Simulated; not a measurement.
**Single-point calculation, with input and output: Si3H6F2 (charge +1)**

- system: Si3H6F2, charge +1, multiplicity 2
- method: UKS SPW92/cc-pVTZ-rifit

Some settings of this run were made unusual or wrong on purpose. The geometry comes from this level: PBE0-D4/def2-TZVP.

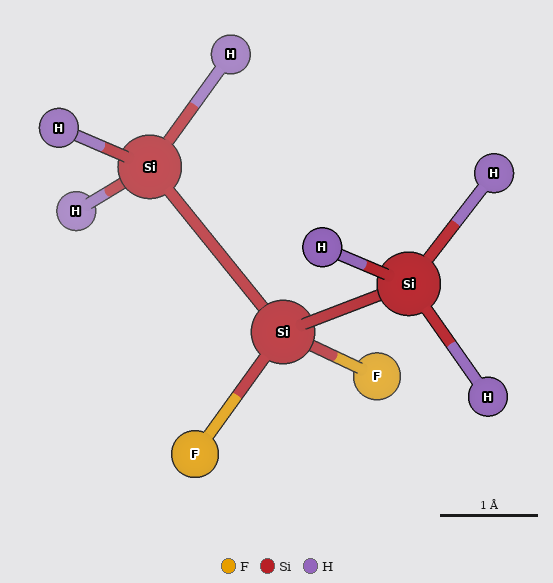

The input geometry (ball-and-stick view, seen at a tilt). Bond lengths as drawn: F–Si 1.60 Å, H–Si 1.49 Å and Si–Si 2.35 Å.

## Outcome

- outcome: converged
- total energy: −28592.2349 eV
- ⟨S²⟩: 0.751
- hardware: 4 threads of AMD EPYC, 23 GiB of memory available, shared host
- wall time: 5.5 s (CPU time 16 s)
- peak memory: 1.8 GiB

## What went wrong

The input was spoiled on purpose: basis. The run converged all the same; its numbers are those of the faulty input and shouldn't be used.

## The input
```yaml
crystal:
  periodic: [false, false, false]
  atoms:
    - {symbol: F, position_ang: [0.648489, -0.825441, 1.979703]}
    - {symbol: Si, position_ang: [0.419984, -0.657505, 0.404278]}
    - {symbol: F, position_ang: [1.105874, -1.930357, -0.282594]}
    - {symbol: Si, position_ang: [-1.889703, -0.739388, -0.022888]}
    - {symbol: Si, position_ang: [1.556920, 1.272112, -0.308308]}
    - {symbol: H, position_ang: [-2.546400, 0.413079, 0.649192]}
    - {symbol: H, position_ang: [-2.113674, -0.634193, -1.489138]}
    - {symbol: H, position_ang: [-2.470822, -2.010559, 0.482098]}
    - {symbol: H, position_ang: [0.962316, 2.458499, 0.362544]}
    - {symbol: H, position_ang: [3.002420, 1.181176, 0.024626]}
    - {symbol: H, position_ang: [1.389999, 1.415576, -1.778915]}
basis:
  gaussian: {orbitals: cc-pVTZ-rifit, fitting: {mean_field: cc-pVTZ-jkfit}}
total_charge: 1
magnetization: {spin_polarized: true, initial_magnetization: 1}
hamiltonian: {xc: {name: SPW92}}
scf: {lower_state_search: off}
```

Command:
```bash
dft run in.yaml --threads 4 --pin off --events-out ev --progress --plain --max-ram 10444MiB
```

## Output
```
Functional definition: SPW92
  name "SPW92"
  cite "Dirac, Proc. Camb. Phil. Soc. 26, 376 (1930) doi:10.1017/S0305004100016108"
  cite "Slater, Phys. Rev. 81, 385 (1951) doi:10.1103/PhysRev.81.385"
  cite "Perdew & Wang, Phys. Rev. B 45, 13244 (1992) doi:10.1103/PhysRevB.45.13244"
  exchange = slater_x
  correlation = pw_c
these checks for a lower state are left out or cut short: stability, starts, cluster_reference, orbital_swaps, neighbouring_geometries, increment
701 factors; integrals over basis functions are off by at most 8.9e0 eV
mean field evaluation 1: about -28589.2038 eV, gradient 3.2e1 eV
mean field evaluation 2: about -28560.1528 eV, gradient 9.5e1 eV
mean field evaluation 4: about -28592.1759 eV, gradient 3.3e0 eV
mean field evaluation 8: about -28592.2348 eV, gradient 2.7e-1 eV
mean field evaluation 16: about -28592.2348 eV, gradient 7.7e-5 eV
mean field -28592.23483051 eV, -1050.7452495085 hartree, gradient 6.8e-6 eV, S^2 0.751182; 0 other end points of the search recorded, 0 dependent functions left out
reference -28592.23485397 eV, -1050.7452503704 hartree; 33, 32 occupied and 675, 676 virtual orbitals, 701 factors
Total energy: -28592.23485397 eV, -1050.7452503704 hartree
Checks for a lower state left out: stability, starts, cluster_reference, orbital_swaps, neighbouring_geometries, increment
```
